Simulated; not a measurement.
# Atoms in SnS

SnS in the cubic space group F4̄3m, with a = 6.421 Å. This is the relaxed structure, by PBEsol.

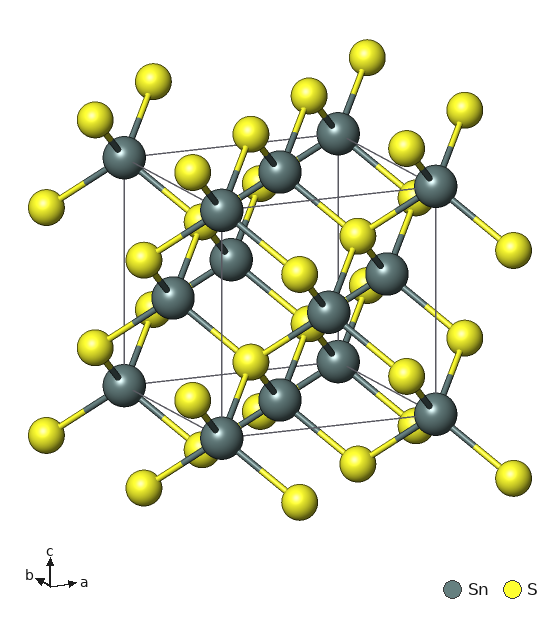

The frame is the conventional cell. Atoms beyond the cell are drawn where they complete the neighbours of those inside.

**By how many S atoms is Sn surrounded, and in which shape?** Four S, at the corners of a regular tetrahedron, 2.78 Å away.

**And seen from S: to which atoms is it bound?** To four Sn.

**Which formula do these two numbers give?** Each Sn has 4 bonds to S and each S has 4 to Sn, so there is 4/4 = 1 S for each Sn: SnS.

Whether SnS takes this structure at room conditions isn't tested here.

Measured cost: 6.6 s on 4 threads of Arm Neoverse V1, shared host (cell relaxation, PBEsol, SnS, 2 atoms, k-mesh 10×10×10, cutoff 420 eV).
